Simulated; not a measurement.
# Magnetic state of MnTlF3 from several starts

Wanted: the moments of MnTlF3 and the energy of each order that was tried.

Method: PBEsol with U = 4 eV on Mn d; plane-wave spin-polarised DFT, collinear, PAW, self-consistent single point; PAW set soft_1.

## (1) Starting point

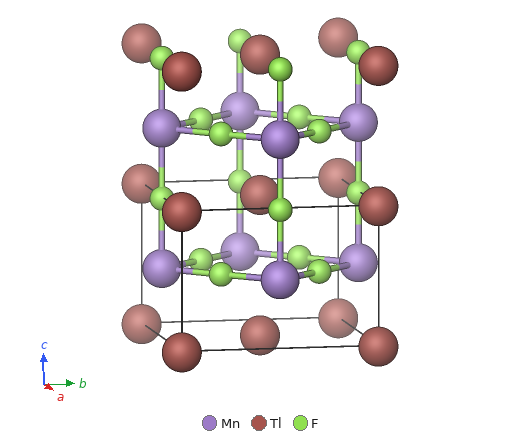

Start, viewed slightly off an axis; manganese light purple, thallium brown, fluorine green. 1×1×2 cells are drawn. This picture shows the conventional cell, with its axes. Some periodic images of atoms are drawn too.

## (2) Start 1: ferro +

The density is converged from the given moments; the state reached depends on that start.

All moments start parallel, the simplest order.

Contents of input.yaml:

```yaml
crystal:
  lattice:
    - [2.9952884979, -2.9950937515, 0.0]
    - [2.9952884979, 2.9950937515, 0.0]
    - [-0.0018581526, 0.0, 4.2336875318]
  atoms:
    - { symbol: Mn, position: [0.4977693, 0.4977693, 0.48808947], spin: 4.5 }
    - { symbol: Tl, position: [0.99551631, 0.99551631, 0.9906768] }
    - { symbol: F, position: [0.99807634, 0.49752358, 0.48642039] }
    - { symbol: F, position: [0.50078372, 0.50078372, 0.98767386] }
    - { symbol: F, position: [0.49752358, 0.99807634, 0.48642039] }
magnetization:
  spin_polarized: true
kpoints:
  mp_grid: { grid: [6, 6, 6] }
hamiltonian:
  xc: pbesol
  hubbard:
    sites: [{ species: Mn, l: d, u_eff: 4.0 }]
    projectors: ortho-atomic
  pseudopotentials: { kind: paw, paw: { folder: soft_1 }, xc_functional: pbe }
scf:
  occupations: { method: fermi_dirac, width: 0.05 }
checkpoint:
  write: ground.run
  compress: false
  write_wavefunctions: false
  write_every: 100000
```

The run is started by

```bash
$ dft run input.yaml --threads 4 --pin off --max-ram 8192MiB --backend cpu --events-out ev --progress --plain --runs-dir out
```

Numbers of over 12 decimals in the logs are rounded to 6 here.

The program printed:

```text
Engine: dft, x86_64-unknown-linux-gnu
Pseudopotentials: kind: paw
Pseudopotential: Mn, paw, valence charge 15, recommended cutoff 420 eV (normal), soft_1/Mn.paw
Pseudopotential: Tl, paw, valence charge 13, recommended cutoff 420 eV (normal), soft_1/Tl.paw
Pseudopotential: F, paw, valence charge 7, recommended cutoff 420 eV (normal), soft_1/F.paw
Functional definition: PBEsol
  exchange = pbesol_x
  correlation = pbesol_c
Crystal: 5 atoms, lattice volume = 75.962 Å³
Basis set: ecut = 420 eV, 1503 PW (Γ)
Bands: 33, of which v1, the nominal top of the filled ones, is band 25 counted from 1 (24 counted from 0)
Symmetry: 2 space group operations
Space group: Cm (ITA 8), of the structure as read, at distance tolerance 4.2e-5 Å
Magnetic group: BNS 8.32 (UNI 39), of the structure as read, at distance tolerance 4.2e-5 Å
k-points: 68 of 216 (time reversal used)
Non-local potential: Mn, projectors of the file, l = 0: 3, l = 1: 2, l = 2: 3, l = 3: 1
Non-local potential: Tl, projectors of the file, l = 0: 2, l = 1: 2, l = 2: 2, l = 3: 1
Non-local potential: F, projectors of the file, l = 0: 2, l = 1: 2, l = 2: 1
PAW form: soft (Blöchl's): semilocal exchange-correlation on the pseudo side does not see the compensation charge
PAW frozen core: Mn, regenerated for the run's functional, and the local potential with it (the file was generated under x = pbe(κ = 0.804, μ = 0.219515), c = pbe(β = 0.066725))
PAW frozen core: Tl, regenerated for the run's functional, and the local potential with it (the file was generated under x = pbe(κ = 0.804, μ = 0.219515), c = pbe(β = 0.066725))
PAW frozen core: F, regenerated for the run's functional, and the local potential with it (the file was generated under x = pbe(κ = 0.804, μ = 0.219515), c = pbe(β = 0.066725))
PAW one-centre angular grid: Mn, 590 points (default); XC on 64 Gauss nodes
PAW one-centre angular grid: Tl, 590 points (default); XC on 64 Gauss nodes
PAW one-centre angular grid: F, 110 points (default); XC on 64 Gauss nodes
Initial density: superposition of atomic densities (chi_scale 0.1, normalization cell, long waves kept (reshape's long-wave potential 0.07 eV rms))
Starting moments: Σ|m| = 4.5 μB on 1 of 5 sites
Initial wavefunctions: pseudopotential atomic-orbital guess
Functional: x = pbesol(κ = 0.804, μ = 0.123457), c = pbesol(β = 0.046)
SCF iter   1: F=—  HF=-17582.344760 eV  |F-HF|=—  |Δ(HF+E_count)|=         —  Δρ=3.53e-1 (↑1.59e-1 ↓3.53e-1)  dr2=1.85e2  dr2_m=8.92e0  M=2.938 μB ∫|m|=2.938 μB  β_m=0.30  ethr=3.10e-3  ⟨swp⟩=6.2  Hψ=17296  notcnv=0  defer=4
preconditioner: auto → Kerker (q_TF=auto, 2.536 Å⁻¹)  [metal: Δε(μ)=0.006 eV  Ē_g=13.652 eV  σ=0.050 eV  W_gap=0.03  n_scr=18 (ndim 8)  ℏωp=27.3 eV  f_vac=0.000  D(μ)=10.22/eV (n_scr^D=170)]
spin=Collinear: Kerker preconditioning applied to the charge; magnetization (m = ρ↑ − ρ↓) channel mixes plain (no charge-response kernel on spin).
SCF iter   2: F=—  HF=-17569.433690 eV  |F-HF|=—  |Δ(HF+E_count)|=    1.29e1  Δρ=7.76e-2 (↑4.70e-2 ↓7.76e-2)  dr2=3.85e0  dr2_m=1.36e0  M=4.999 μB ∫|m|=5.001 μB  β_m=1.00  ethr=3.10e-3  ⟨swp⟩=4.0  Hψ=11833  notcnv=0  defer=297
preconditioner: auto → Resta (q_TF=auto, 2.536 Å⁻¹)  ε∞=4.2  [insulator: Δε(μ)=0.459 eV  Ē_g=15.322 eV  σ=0.050 eV  W_gap=0.97  n_scr=18 (ndim 8)  ℏωp=27.3 eV  f_vac=0.000  D(μ)=0.01/eV (n_scr^D=0)  ε∞_Penn≈4.2]
spin=Collinear: Resta preconditioning applied to the charge; magnetization (m = ρ↑ − ρ↓) channel mixes plain (no charge-response kernel on spin).
SCF iter   3: F=—  HF=-17568.506256 eV  |F-HF|=—  |Δ(HF+E_count)|=   9.27e-1  Δρ=2.80e-2 (↑2.30e-2 ↓2.80e-2)  dr2=1.39e0  dr2_m=2.53e-2  M=5.000 μB ∫|m|=5.005 μB  β_m=1.00  ethr=3.10e-3  ⟨swp⟩=2.8  Hψ=9716  notcnv=0  defer=293
SCF iter   4: F=—  HF=-17568.755465 eV  |F-HF|=—  |Δ(HF+E_count)|=   2.49e-1  Δρ=1.70e-2 (↑1.70e-2 ↓7.91e-3)  dr2=2.90e-1  dr2_m=3.43e-2  M=5.000 μB ∫|m|=5.008 μB  β_m=0.30  ethr=2.84e-3  ⟨swp⟩=3.0  Hψ=9861  notcnv=0  defer=315
Mixer restart at iter 4: flushing history
spin-set hold released at iteration 4 (site moments contracting): the magnetisation degrees of freedom join the quasi-Newton model from the next iteration; the mixer history was flushed
SCF iter   5: F=—  HF=-17568.874275 eV  |F-HF|=—  |Δ(HF+E_count)|=   1.19e-1  Δρ=6.88e-3 (↑6.88e-3 ↓4.21e-3)  dr2=7.30e-2  dr2_m=8.08e-3  M=5.000 μB ∫|m|=5.008 μB  β_m=0.50  ethr=5.92e-4  ⟨swp⟩=2.5  Hψ=8975  notcnv=0  defer=322
SCF iter   6: F=—  HF=-17569.073630 eV  |F-HF|=—  |Δ(HF+E_count)|=   1.99e-1  Δρ=2.52e-3 (↑2.52e-3 ↓2.20e-3)  dr2=2.00e-2  dr2_m=7.39e-4  M=5.000 μB ∫|m|=5.007 μB  β_m=0.58  ethr=1.49e-4  ⟨swp⟩=2.5  Hψ=8653  notcnv=0  defer=322
SCF iter   7: F=—  HF=-17569.087078 eV  |F-HF|=—  |Δ(HF+E_count)|=   1.34e-2  Δρ=1.00e-3 (↑7.43e-4 ↓1.00e-3)  dr2=3.14e-3  dr2_m=9.62e-5  M=5.000 μB ∫|m|=5.006 μB  β_m=0.67  ethr=4.08e-5  ⟨swp⟩=2.0  Hψ=8447  notcnv=0  defer=322
SCF iter   8: F=—  HF=-17569.086406 eV  |F-HF|=—  |Δ(HF+E_count)|=   6.72e-4  Δρ=4.08e-4 (↑4.08e-4 ↓3.36e-4)  dr2=6.12e-4  dr2_m=3.81e-6  M=5.000 μB ∫|m|=5.006 μB  β_m=0.76  ethr=6.42e-6  ⟨swp⟩=2.3  Hψ=6981  notcnv=0  defer=322
SCF iter   9: F=—  HF=-17569.086398 eV  |F-HF|=—  |Δ(HF+E_count)|=   8.66e-6  Δρ=8.27e-5 (↑8.19e-5 ↓8.27e-5)  dr2=1.92e-5  dr2_m=3.94e-7  M=5.000 μB ∫|m|=5.005 μB  β_m=0.88  ethr=1.25e-6  ⟨swp⟩=2.0  Hψ=5894  notcnv=0  defer=322
SCF iter  10: F=—  HF=-17569.086399 eV  |F-HF|=—  |Δ(HF+E_count)|=   1.33e-6  Δρ=2.06e-5 (↑2.06e-5 ↓1.45e-5)  dr2=5.43e-7  dr2_m=6.97e-8  M=5.000 μB ∫|m|=5.005 μB  β_m=0.85  ethr=3.92e-8  ⟨swp⟩=2.0  Hψ=6618  notcnv=0  defer=322
iter 11 met the thresholds in force, and the SCF goes on: an eigenvalue changes by 0.89 meV, over its tolerance of 0.50 meV (output.eigenvalues, Limitations)
SCF iter  11: F=-17569.086399 eV  HF=-17569.086399 eV  |F-HF|=2.84e-8  |Δ(HF+E_count)|=   7.39e-8  Δρ=7.37e-6 (↑7.37e-6 ↓4.71e-6)  dr2=6.85e-8  dr2_m=5.49e-9  M=5.000 μB ∫|m|=5.005 μB  β_m=0.93  ethr=2.04e-10  ⟨swp⟩=2.9  Hψ=9071  notcnv=0
SCF iter  12: F=-17569.086399 eV  HF=-17569.086399 eV  |F-HF|=3.77e-9  |Δ(HF+E_count)|=   4.61e-8  Δρ=2.26e-6 (↑2.26e-6 ↓2.23e-6)  dr2=1.16e-8  dr2_m=2.36e-11  M=5.000 μB ∫|m|=5.005 μB  ethr=1.40e-10  ⟨swp⟩=1.0  Hψ=10916  notcnv=0
SCF 1 converged in 12 iterations: F = -17569.086399 eV  dr2 = 1.16e-8
  greatest PAW one-centre occupation: 1.001 electrons in one spin orbital (limit 2), on the Mn atom at site 0 (counted from 0), in its partial waves of l = 1
SCF converged after 12 iterations
an eigenvalue changed by more than its tolerance at an iteration that met the thresholds in force, so the SCF went on 1 time: the last check found none over its tolerance
Magnetization: 5.0000 μB (27.0000 up, 22.0000 down)
Absolute magnetization: 5.0054 μB (∫|ρ↑−ρ↓|, with the PAW one-centre terms)
Spin contamination: 0.0046 ħ² per cell (⟨S²⟩ above its minimum at these occupations)
Per-site moments (μB) at R_I (Å): [(4.233059, 0.872501), (-0.000599159, 1.222549), (0.049895, 0.873110), (0.049927, 0.872501), (0.049895, 0.873110)]
Free energy (F): -17569.086399 eV
Harris-Foulkes:  -17569.086399 eV  (|F-HF|=3.77e-9)
Internal energy: -17569.086399 eV  (E = F + TS)
E sigma→0 (E₀):  -17569.086399 eV
Fermi energy:    8.312398 eV
--- Per-component energies (eV) ---
  E_band       = -421.701411
  E_kinetic    = 1167.191764
  E_local      = -5259.567828  (includes V_loc(G=0)·N_el)
  E_nonlocal   = 1054.082913
  E_hartree    = 1996.300023
  E_xc         = -517.500313
  E_vxc        = -551.851736  (∫ρ·V_xc dr)
  E_hubbard    = 0.431529  (on-site DFT+U / exact-exchange correction)
  E_vhub       = -9.523051  (the Hubbard potential's part of the band-sum identity)
  E_paw        = -11934.667504  (= ΣΔE_a)
  E_vpaw       = -814.638378  (= ΣTr[D̂ρ^β])
  E_aug_tail   = 0.002090  (compensation charges beyond the density's cutoff)
  E_ewald      = -4075.694383
  E_core_change = 0.335311  (= ΣΔE_core)
  E_smearing   = -0.000000  (= −TS)
  E_closure    = -0.000000  (closes the sum)
  Σ components = -17569.086399   (vs F -17569.086399, Δ=0.00e0)
Occupation matrices written to <dir>
```

Wall time 7.1 s (4 threads of AMD EPYC 9R14 (Zen 4), shared host); peak memory 0.6 GiB.

The column dr2 measures how far the density is from self-consistency, as an energy; F and HF (Harris–Foulkes) agree once it is small.

Site moment by atom:

```tsv
atom	site moment (μB)
Mn1	4.23
Tl2	0.00
F3	0.05
F4	0.05
F5	0.05
```

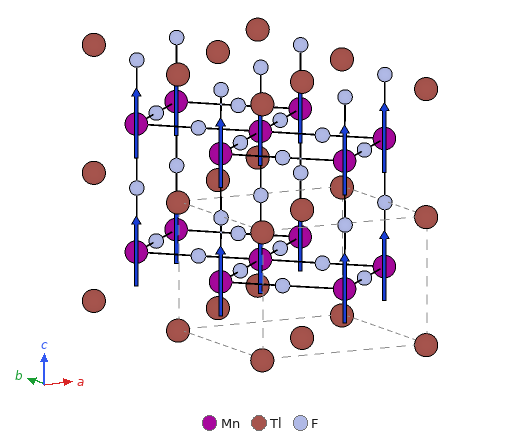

Site moment as arrows, the longest 4.23 μB. Up and down stand for the sign. Arrows give size and sign along the axis of quantisation, drawn up and down the page. 1×2×2 conventional cells are drawn. Some periodic images of atoms are drawn too.

The run ends ferromagnetic, with moments up to 4.23 μB.

## (3) Order 2, typed as antiferro q=(1/2,1/2,1/2) +−

Wavevectors q are in fractions of the reciprocal vectors of the first cell as typed.

Opposed moments come next; the k mesh has the same density, so that energies compare.

The shells start from the occupation matrices of the lowest run so far, in the hope that the orders share one orbital state.

The cell is doubled to 10 atoms to hold this order.

Contents of input.yaml:

```yaml
crystal:
  lattice:
    - [5.9905769958, -5.990187503, 0.0]
    - [5.9905769958, 0.0, 0.0]
    - [2.9934303453, -2.9950937515, 4.2336875318]
  atoms:
    - { symbol: Mn, position: [0.755955265, 0.4977693, 0.48808947], spin: 4.5 }
    - { symbol: Mn, position: [0.255955265, 0.4977693, 0.48808947], spin: -4.5 }
    - { symbol: Tl, position: [0.5046616, 0.99551631, 0.9906768] }
    - { symbol: Tl, position: [0.0046616, 0.99551631, 0.9906768] }
    - { symbol: F, position: [0.007066185, 0.49752358, 0.48642039] }
    - { symbol: F, position: [0.507066185, 0.49752358, 0.48642039] }
    - { symbol: F, position: [0.50616307, 0.50078372, 0.98767386] }
    - { symbol: F, position: [0.00616307, 0.50078372, 0.98767386] }
    - { symbol: F, position: [0.506513425, 0.99807634, 0.48642039] }
    - { symbol: F, position: [0.006513425, 0.99807634, 0.48642039] }
magnetization:
  spin_polarized: true
kpoints:
  mp_grid: { grid: [3, 6, 6] }
hamiltonian:
  xc: pbesol
  hubbard:
    occupation_matrices:
      a0_more:
        matrix:
          - [0.9936, 0.0, 0.0, 0.0, 0.0]
          - [0.0, 0.998, 0.0, 0.0, 0.0]
          - [0.0, 0.0, 0.998, 0.0, 0.0]
          - [0.0, 0.0, 0.0, 0.998, 0.0]
          - [0.0, 0.0, 0.0, 0.0, 0.9936]
      a0_less:
        matrix:
          - [0.0695, 0.0, 0.0, 0.0, 0.0]
          - [0.0, 0.0238, 0.0, 0.0, 0.0]
          - [0.0, 0.0, 0.0238, 0.0, 0.0]
          - [0.0, 0.0, 0.0, 0.0237, 0.0]
          - [0.0, 0.0, 0.0, 0.0, 0.0694]
    sites:
      - { site: 0, l: d, u_eff: 4.0, starting_ns: [{ spin: up, occupation_matrix: a0_more }, { spin: down, occupation_matrix: a0_less }] }
      - { site: 1, l: d, u_eff: 4.0, starting_ns: [{ spin: up, occupation_matrix: a0_less }, { spin: down, occupation_matrix: a0_more }] }
    projectors: ortho-atomic
  pseudopotentials: { kind: paw, paw: { folder: soft_1 }, xc_functional: pbe }
scf:
  occupations: { method: fermi_dirac, width: 0.05 }
  lower_state_search: "off"
checkpoint:
  write: ground.run
  compress: false
  write_wavefunctions: false
  write_every: 100000
```

The program printed:

```text
[...]
Crystal: 10 atoms, lattice volume = 151.925 Å³
Basis set: ecut = 420 eV, 2975 PW (Γ)
Bands: 65, of which v1, the nominal top of the filled ones, is band 49 counted from 1 (48 counted from 0)
Symmetry: 2 space group operations
[...]
k-points: 34 of 108 (time reversal used)
[...]
Starting moments: Σ|m| = 9 μB on 2 of 10 sites
Starting magnetic order: antiferromagnet; a translation exchanges its spin sublattices: spin-degenerate at every k-point
[...]
SCF iter   1: F=—  HF=-35164.915500 eV  |F-HF|=—  |Δ(HF+E_count)|=         —  Δρ=2.57e-1 (↑2.57e-1 ↓2.57e-1)  dr2=3.34e2  dr2_m=1.34e1  M=0.000 μB ∫|m|=4.062 μB  β_m=0.30  ethr=3.10e-3  ⟨swp⟩=5.3  Hψ=7700  notcnv=0  defer=58
[...]
SCF iter  14: F=-35138.215186 eV  HF=-35138.215186 eV  |F-HF|=8.37e-10  |Δ(HF+E_count)|=   7.96e-8  Δρ=4.36e-7 (↑4.36e-7 ↓4.36e-7)  dr2=9.66e-10  dr2_m=5.01e-12  M=0.000 μB ∫|m|=9.675 μB  ethr=5.72e-11  ⟨swp⟩=1.0  Hψ=5660  notcnv=0
SCF 1 converged in 14 iterations: F = -35138.215186 eV  dr2 = 9.66e-10
[...]
SCF converged after 14 iterations
[...]
Magnetization: 0.0000 μB (49.0000 up, 49.0000 down)
Absolute magnetization: 9.6811 μB (∫|ρ↑−ρ↓|, with the PAW one-centre terms)
[...]
Per-site moments (μB) at R_I (Å): [(4.214157, 0.872501), (-4.214157, 0.872501), (-1.6921176324078053e-7, 1.222549), (1.6921176324959867e-7, 1.222549), (-0.000238967, 0.873110), (0.000238967, 0.873110), (0.000321671, 0.872501), (-0.000321671, 0.872501), (-0.000238967, 0.873110), (0.000238967, 0.873110)]
Free energy (F): -35138.215186 eV
[...]
Internal energy: -35138.215186 eV  (E = F + TS)
E sigma→0 (E₀):  -35138.215186 eV
Fermi energy:    7.783816 eV
[...]
--- Specified on-site occupations, and those of the state reported ---
  electrons in the specified blocks: 10.3828 specified, 10.4092 found
  site 0 (l=d) ↓: largest change of an orbital's occupation 0.0055; electrons 0.2102 specified, 0.2231 found; spectral distance 0.0079
  site 1 (l=d) ↑: largest change of an orbital's occupation 0.0055; electrons 0.2102 specified, 0.2231 found; spectral distance 0.0079
[...]
Occupation matrices written to <dir>
```

It took 11 s on 4 threads; peak memory 0.9 GiB; 39 s of CPU time.

Site moment by atom:

```tsv
atom	site moment (μB)
Mn1	4.21
Mn2	-4.21
Tl3	0.00
Tl4	0.00
F5	0.00
F6	0.00
F7	0.00
F8	0.00
F9	0.00
F10	0.00
```

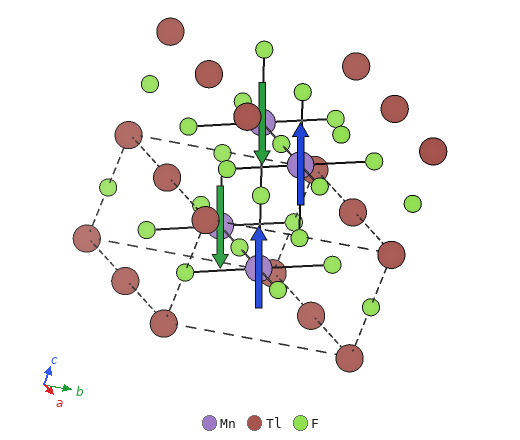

Site moment as arrows, the longest 4.21 μB. Up and down stand for the sign. Arrows give size and sign along the axis of quantisation, drawn up and down the page. The two directions have two colours. Bonds to atoms that aren't drawn are left out. 1×1×2 cells are drawn. Some periodic images of atoms are drawn too.

The run ends antiferromagnetic, with moments up to 4.21 μB, 4.24 meV an atom below the first run in free energy.

## (4) Order 3, typed as antiferro q=(0,1/2,1/2) +−

The density is converged from the given moments; the state reached depends on that start.

To compare like with like, the orbital state of the lowest run so far is carried over.

This order needs a doubled cell of 10 atoms.

This run holds the same structure in another cell (a 8.472 → 4.236 Å, b 5.991 → 8.472 Å, α 60.0 → 45.0°, β 45.0 → 90.0°, γ 45.0 → 90.0°).

Contents of input.yaml:

```yaml
crystal:
  lattice:
    - [2.9952884979, -2.9950937515, 0.0]
    - [5.9905769958, 5.990187503, 0.0]
    - [2.9934303453, 2.9950937515, 4.2336875318]
  atoms:
    - { symbol: Mn, position: [0.4977693, 0.004839915, 0.48808947], spin: 4.5 }
    - { symbol: Mn, position: [0.4977693, 0.504839915, 0.48808947], spin: -4.5 }
    - { symbol: Tl, position: [0.99551631, 0.002419755, 0.9906768] }
    - { symbol: Tl, position: [0.99551631, 0.502419755, 0.9906768] }
    - { symbol: F, position: [0.99807634, 0.005551595, 0.48642039] }
    - { symbol: F, position: [0.99807634, 0.505551595, 0.48642039] }
    - { symbol: F, position: [0.50078372, 0.75655493, 0.98767386] }
    - { symbol: F, position: [0.50078372, 0.25655493, 0.98767386] }
    - { symbol: F, position: [0.49752358, 0.255827975, 0.48642039] }
    - { symbol: F, position: [0.49752358, 0.755827975, 0.48642039] }
magnetization:
  spin_polarized: true
kpoints:
  mp_grid: { grid: [6, 3, 6] }
hamiltonian:
  xc: pbesol
  hubbard:
    occupation_matrices:
      a0_more:
        matrix:
          - [0.9933, 0.0, 0.0, 0.0, 0.0]
          - [0.0, 0.998, 0.0, 0.0, 0.0]
          - [0.0, 0.0, 0.998, 0.0, 0.0]
          - [0.0, 0.0, 0.0, 0.998, 0.0]
          - [0.0, 0.0, 0.0, 0.0, 0.9933]
      a0_less:
        matrix:
          - [0.075, 0.0, 0.0, 0.0, 0.0]
          - [0.0, 0.0244, 0.0, 0.0, 0.0]
          - [0.0, 0.0, 0.0244, 0.0, 0.0]
          - [0.0, 0.0, 0.0, 0.0244, 0.0]
          - [0.0, 0.0, 0.0, 0.0, 0.0749]
    sites:
      - { site: 0, l: d, u_eff: 4.0, starting_ns: [{ spin: up, occupation_matrix: a0_more }, { spin: down, occupation_matrix: a0_less }] }
      - { site: 1, l: d, u_eff: 4.0, starting_ns: [{ spin: up, occupation_matrix: a0_less }, { spin: down, occupation_matrix: a0_more }] }
    projectors: ortho-atomic
  pseudopotentials: { kind: paw, paw: { folder: soft_1 }, xc_functional: pbe }
scf:
  occupations: { method: fermi_dirac, width: 0.05 }
  lower_state_search: "off"
checkpoint:
  write: ground.run
  compress: false
  write_wavefunctions: false
  write_every: 100000
```

The program printed:

```text
[...]
Crystal: 10 atoms, lattice volume = 151.925 Å³
Basis set: ecut = 420 eV, 2995 PW (Γ)
Bands: 65, of which v1, the nominal top of the filled ones, is band 49 counted from 1 (48 counted from 0)
Symmetry: 1 space group operations
[...]
k-points: 56 of 108 (time reversal used)
[...]
Starting moments: Σ|m| = 9 μB on 2 of 10 sites
[...]
Free energy (F): -35138.203029 eV
[...]
Internal energy: -35138.203029 eV  (E = F + TS)
E sigma→0 (E₀):  -35138.203029 eV
Fermi energy:    8.031149 eV
[...]
--- Specified on-site occupations, and those of the state reported ---
  electrons in the specified blocks: 10.4074 specified, 10.4016 found
[...]
Occupation matrices written to <dir>
[key lines of the parts left out:]
SCF converged after 14 iterations
Magnetization: 0.0000 μB (49.0000 up, 49.0000 down)
```

Elapsed: 16 s, on 4 threads; peak memory 1.1 GiB; 58 s of CPU time.

Site moment by atom:

```tsv
atom	site moment (μB)
Mn1	4.22
Mn2	-4.22
Tl3	0.00
Tl4	0.00
F5	0.05
F6	-0.05
F7	0.00
F8	0.00
F9	0.00
F10	0.00
```

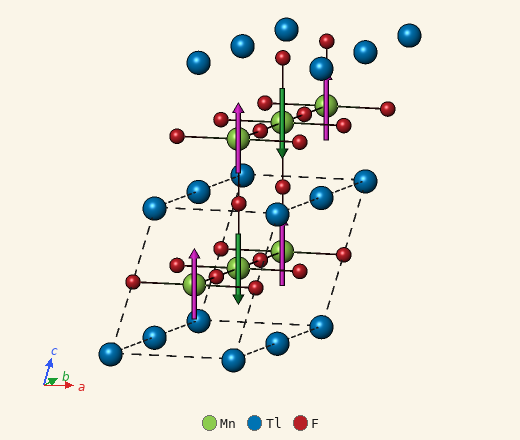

Site moment as arrows, the longest 4.22 μB. Up and down stand for the sign. Arrows give size and sign along the axis of quantisation, drawn up and down the page. The two directions have two colours. 1×1×2 cells are drawn. Some periodic images of atoms are drawn too.

The run ends antiferromagnetic, with moments up to 4.22 μB, 3.02 meV an atom below the first run in free energy.

(Part 1 of 2 ends here.)

[Logs and program files are shortened in this print: banners, set-up blocks, solver, clock and traceback lines can be left out without a mark of their own.]

[Logs are printed without paths, hosts, clocks, repeated set-up lines and the standing remarks that a program may print on its own settings, such as how far it seeks lower states.]

[Hosts, paths, dates, database ids (printed as entryN), source tags and the programs' standing remarks are cut or masked in the printed files.]

[Where a cell is said to come from a database of computed structures, the database is the Materials Project.]
